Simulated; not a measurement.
**Single-point calculation, with input and output: AlGaN₂**

AlGaN₂ (4 atoms in the cell), computed with DFT r2SCAN, scalar-relativistic, plane waves, PAW, no spin polarisation.

The structure derives from a Materials Project entry. It belongs to a series of runs on one base structure; here: the database's cell and atoms. Figures and captions count atoms from 1; the log counts them from 0 in places.

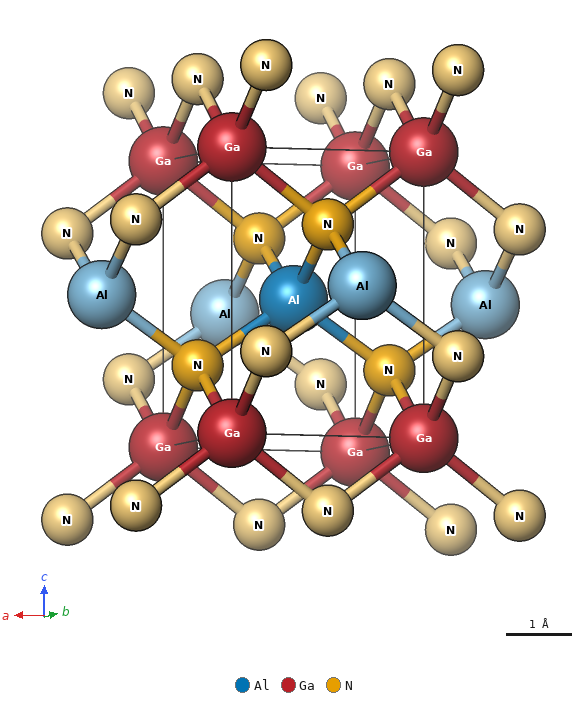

*The structure (ball-and-stick view of the cell of the calculation, seen at an oblique angle; neighbours outside the cell are drawn fainter).*

Results in brief

```json
{"quantity": "outcome", "value": "converged"}
{"quantity": "space group (tolerance 0.01 Å)", "value": "P-4m2 (115)"}
{"quantity": "electrons treated", "value": "26"}
{"quantity": "free energy", "value": "−5104.8075 eV"}
{"quantity": "Fermi energy", "value": "9.821 eV"}
{"quantity": "gap on the k-point mesh", "value": "3.35 eV"}
{"quantity": "pressure", "value": "−0.37 GPa"}
{"quantity": "largest force (length of the vector)", "value": "0.093 eV/Å"}
{"quantity": "hardware", "value": "1 thread of Intel Xeon (Granite Rapids), 192 GiB of memory available, shared host"}
{"quantity": "wall time", "value": "6.2 s"}
{"quantity": "peak memory", "value": "0.49 GiB"}
```

The input
```yaml
crystal:
  lattice:
    - [3.1408770487, 0.0, 0.0]
    - [0.0, 3.1408770487, 0.0]
    - [0.0, 0.0, 4.42383794]
  atoms:
    - { symbol: Al, position: [0.5, 0.5, 0.5] }
    - { symbol: Ga, position: [0.0, 0.0, 0.0] }
    - { symbol: "N", position: [0.5, 0.0, 0.73826481] }
    - { symbol: "N", position: [0.0, 0.5, 0.26173519] }
basis:
  ecutwfc: 500
kpoints:
  mp_grid: { grid: [8, 8, 6] }
hamiltonian:
  xc: r2scan
scf:
  occupations: { method: gaussian, width: 0.02 }
output:
  forces: true
  stress: true
  eigenvalues: true
  populations: true
  write_density: true
  write_potential: true
  elf: true
  volumetric_format: npy
```

Launched with:
```bash
dft run input.yaml --threads 1 --pin off --max-ram 2560MiB --backend cpu --events-out ev --progress --plain --runs-dir out
```

The program's output
```
Engine: dft, x86_64-unknown-linux-gnu
Pseudopotentials: kind: paw
Pseudopotential: Al, paw, valence charge 3, recommended cutoff 500 eV (meta_gga), Al.paw
Pseudopotential: Ga, paw, valence charge 13, recommended cutoff 500 eV (meta_gga), Ga.paw
Pseudopotential: N, paw, valence charge 5, recommended cutoff 500 eV (meta_gga), N.paw
Functional definition: r2SCAN
  parameter k0 = 0.174
  parameter k1 = 0.065
  parameter a1 = 4.9479
  exchange = r2scan_x(k0 = k0, k1 = k1, a1 = a1)
  correlation = r2scan_c
Crystal: 4 atoms, lattice volume = 43.642 Å³
Basis set: ecut = 500 eV, 1093 PW (Γ), exchange–correlation on 96×96×144 points (64 copies of the dense FFT grid, shifted against one another)
Bands: 17, of which v1, the nominal top of the filled ones, is band 13 counted from 1 (12 counted from 0)
Symmetry: 8 space group operations
Space group: P-4m2 (ITA 115), of the structure as read, at distance tolerance 3.5e-5 Å
k-points: 60 of 384 (time reversal used)
Non-local potential: Al, projectors of the file, l = 0: 2, l = 1: 2, l = 2: 1
Non-local potential: Ga, projectors of the file, l = 0: 2, l = 1: 2, l = 2: 3, l = 3: 1
Non-local potential: N, projectors of the file, l = 0: 2, l = 1: 2, l = 2: 1
PAW form: soft (Blöchl's): semilocal exchange-correlation on the pseudo side does not see the compensation charge
PAW frozen core: Al, regenerated for the run's functional (the file was generated under x = pbe(κ = 0.804, μ = 0.2195149727645171), c = pbe(β = 0.06672455060314922))
PAW frozen core: Ga, regenerated for the run's functional (the file was generated under x = pbe(κ = 0.804, μ = 0.2195149727645171), c = pbe(β = 0.06672455060314922))
PAW frozen core: N, regenerated for the run's functional (the file was generated under x = pbe(κ = 0.804, μ = 0.2195149727645171), c = pbe(β = 0.06672455060314922))
PAW one-centre angular grid: Al, 302 points (default); XC on 160 Gauss nodes
PAW one-centre angular grid: Ga, 590 points (default); XC on 160 Gauss nodes
PAW one-centre angular grid: N, 302 points (default); XC on 160 Gauss nodes
Initial density: superposition of atomic densities (neutral atoms: chi_scale 0, normalization atom), corrected by the library's trained network
Initial wavefunctions: pseudopotential atomic-orbital guess
Functional: x = r2scan, c = r2scan; τ floored in thin density (d = 2e-4 eV/Å³)
SCF iter   1: F=—  HF=-5104.706613 eV  |F-HF|=—  |Δ(HF+E_count)|=         —  Δρ=9.77e-3  dr2=2.44e-2  dr2_τ=2.48e-1  ethr=1.77e-3  ⟨swp⟩=6.0  Hψ=5373  notcnv=0
preconditioner: auto → none  [insulator: Δε(μ)=3.297 eV  Ē_g=16.740 eV  σ=0.020 eV  W_gap=1.00  n_scr=14 (ndim 8)  ℏωp=28.7 eV  f_vac=0.000  D(μ)=0.00/eV (n_scr^D=0)  ε∞_Penn≈3.9]
SCF iter   2: F=—  HF=-5104.807720 eV  |F-HF|=—  |Δ(HF+E_count)|=   1.01e-1  Δρ=4.40e-3  dr2=4.74e-3  dr2_τ=1.83e-4  ethr=9.39e-5  ⟨swp⟩=3.0  Hψ=2740  notcnv=0
SCF iter   3: F=—  HF=-5104.807582 eV  |F-HF|=—  |Δ(HF+E_count)|=   1.38e-4  Δρ=2.68e-3  dr2=1.14e-3  dr2_τ=6.55e-5  ethr=1.82e-5  ⟨swp⟩=2.0  Hψ=1924  notcnv=0
SCF iter   4: F=—  HF=-5104.807578 eV  |F-HF|=—  |Δ(HF+E_count)|=   3.31e-6  Δρ=5.89e-4  dr2=1.68e-4  dr2_τ=4.98e-5  ethr=4.38e-6  ⟨swp⟩=2.0  Hψ=1921  notcnv=0
SCF iter   5: F=—  HF=-5104.807539 eV  |F-HF|=—  |Δ(HF+E_count)|=   3.91e-5  Δρ=1.32e-4  dr2=7.16e-6  dr2_τ=4.16e-7  ethr=6.47e-7  ⟨swp⟩=2.2  Hψ=1738  notcnv=0
SCF iter   6: F=—  HF=-5104.807537 eV  |F-HF|=—  |Δ(HF+E_count)|=   2.14e-6  Δρ=7.88e-5  dr2=2.82e-6  dr2_τ=1.62e-7  ethr=2.75e-8  ⟨swp⟩=2.0  Hψ=1779  notcnv=0
SCF iter   7: F=—  HF=-5104.807537 eV  |F-HF|=—  |Δ(HF+E_count)|=   3.11e-7  Δρ=3.77e-5  dr2=6.44e-7  dr2_τ=8.28e-9  ethr=1.08e-8  ⟨swp⟩=2.0  Hψ=1374  notcnv=0
SCF iter   8: F=-5104.807537 eV  HF=-5104.807537 eV  |F-HF|=3.59e-8  |Δ(HF+E_count)|=   1.01e-7  Δρ=1.17e-5  dr2=6.29e-8  dr2_τ=1.23e-9  ethr=3.85e-10  ⟨swp⟩=6.0  Hψ=6138  notcnv=0
SCF 1 converged in 8 iterations: F = -5104.807537 eV  dr2 = 6.29e-8
  greatest PAW one-centre occupation: 0.995 electrons in one spin orbital (limit 2), on the Ga atom at site 1 (counted from 0), in its partial waves of l = 2
```

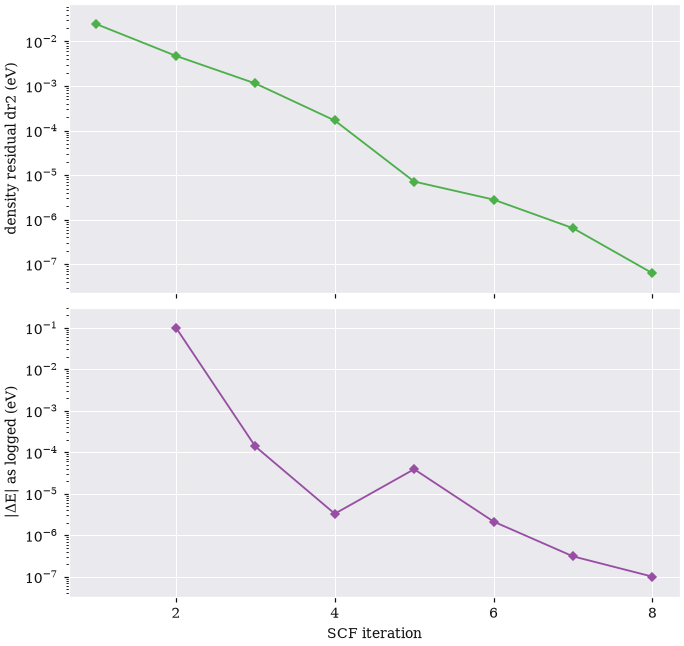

*Convergence of the self-consistent field: density residual dr2 and size of the energy change against the SCF iteration.*

The residual falls at every step.

```
SCF converged after 8 iterations
Free energy (F): -5104.807537 eV
Harris-Foulkes:  -5104.807537 eV  (|F-HF|=3.59e-8)
Internal energy: -5104.807537 eV  (E = F + TS)
E sigma→0 (E₀):  -5104.807537 eV
Fermi energy:    9.821242 eV
--- Per-component energies (eV) ---
  E_band       = -12.794968
  E_kinetic    = 407.393475
  E_local      = -2469.823595  (includes V_loc(G=0)·N_el)
  E_nonlocal   = 530.685933
  E_hartree    = 1121.566735
  E_xc         = -220.547103
  E_vxc        = -262.688931  (∫ρ·V_xc dr)
  E_paw        = -2739.700939  (= ΣΔE_a)
  E_vpaw       = -475.735551  (= ΣTr[D̂ρ^β])
  E_aug_tail   = -0.000014  (compensation charges beyond the density's cutoff)
  E_vtau       = 14.244955  (kinetic-family band-sum trace: ∫τ·v_τ [+ j·A + Jᵃ·Aᵃ] dr)
  E_ewald      = -1733.609721
  E_core_change = -0.772307  (= ΣΔE_core)
  E_smearing   = -0.000000  (= −TS)
  E_closure    = -0.000000  (closes the sum)
  Σ components = -5104.807537   (vs F -5104.807537, Δ=0.00e0)
--- Forces (eV/Å), atoms counted from 1 ---
  atom   1  Al    -0.00000000     0.00000000     0.00000000
  atom   2  Ga    -0.00000000     0.00000000     0.00000000
  atom   3  N      0.00000000     0.00000000     0.09319435
  atom   4  N      0.00000000     0.00000000    -0.09319435
  max |Σ_I F_I| component: 4.86e-17 eV/Å
--- Stress (GPa, compression-positive) ---
       -0.368985       0.000000      -0.000000
        0.000000      -0.368985       0.000000
       -0.000000       0.000000      -0.370295
  P = ⅓ Tr σ = -0.3694 GPa (-3.694 kbar)
--- Band table (eV; the first three rows and the last of 60) ---
  k-point 0: bands = ["-8.1370", "-6.5796", "-5.2481", "-5.2481", "-5.1822", "-5.0323", "-4.1347", "2.5434", "5.7538", "5.7538", "7.9219", "8.1455", "8.1455", "11.4969", "12.2462", "16.5219", "20.2291"]
  k-point 1: bands = ["-8.0193", "-6.6315", "-5.2499", "-5.2499", "-5.1791", "-5.0322", "-4.3476", "2.8637", "5.8780", "5.8780", "7.3502", "7.9637", "7.9637", "12.0593", "12.6795", "16.6711", "19.7638"]
  k-point 2: bands = ["-7.7018", "-6.8149", "-5.2537", "-5.2537", "-5.1671", "-5.0321", "-4.7539", "3.6249", "6.2156", "6.2156", "6.2827", "7.5145", "7.5145", "13.1766", "13.6326", "16.9674", "18.6113"]
  k-point 59: bands = ["-6.5968", "-6.5968", "-5.2325", "-5.0831", "-5.0488", "-3.8579", "-3.8579", "2.9523", "3.7270", "4.1273", "4.8080", "4.9149", "4.9149", "14.9332", "14.9332", "17.7438", "19.8098"]
--- Löwdin populations: 4 sites ---
  site symbol       q [e]
     0     Al      1.8444
     1     Ga     12.2176
     2      N      5.9165
     3      N      5.9165
  spilling = 0.004042 (of n_electrons = 26.000000)
```

File populations.tsv
```
# site	symbol	l	j	q
# orbitals = lowdin
# n_electrons = 26.000000
# spilling = 0.004042
0	Al	0_3S	-	0.546283
0	Al	1_3P	-	1.298124
1	Ga	0_4S	-	0.792665
1	Ga	1_4P	-	1.445566
1	Ga	2_3D	-	9.979323
2	N	0_2S	-	1.410375
2	N	1_2P	-	4.506103
3	N	0_2S	-	1.410375
3	N	1_2P	-	4.506103
```

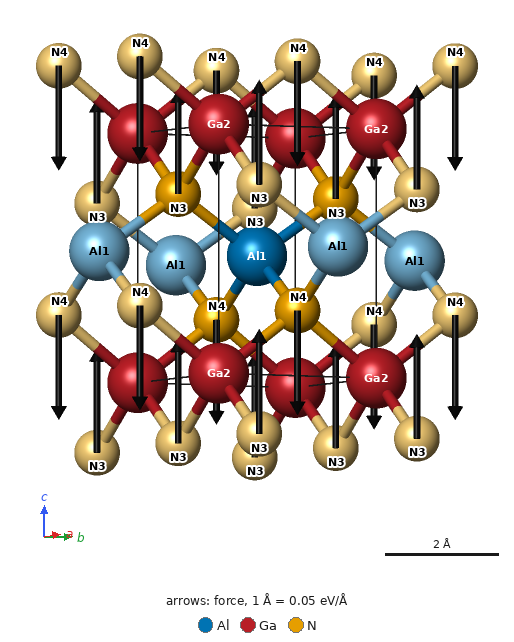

*Forces on the atoms as black arrows (ball-and-stick view of the cell of the calculation, seen at an oblique angle; neighbours outside the cell are drawn fainter; atoms are numbered from 1 in the order of the input).*

The largest act on N3, N4 (0.09 eV/Å). The geometry is not a stationary point of this energy.

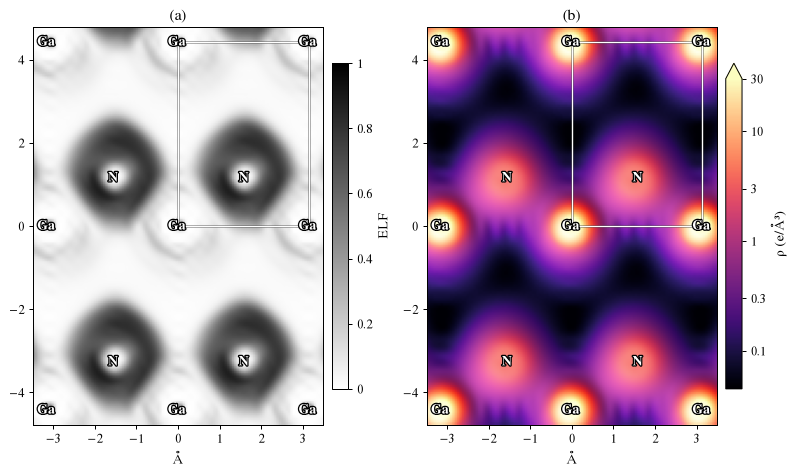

*(a) electron localisation function; (b) valence charge density (pseudo) on the (100) plane of the conventional cell.*

The section cuts through Ga and N sites. Ga–N (1.95 Å): the density is about 0.74 e/Å³ at the midpoint; the ELF is about 0.45 at the midpoint. Away from the nuclei the density in this plane falls to 0.04 e/Å³ at its lowest. The fields are those of the smooth PAW valence density.
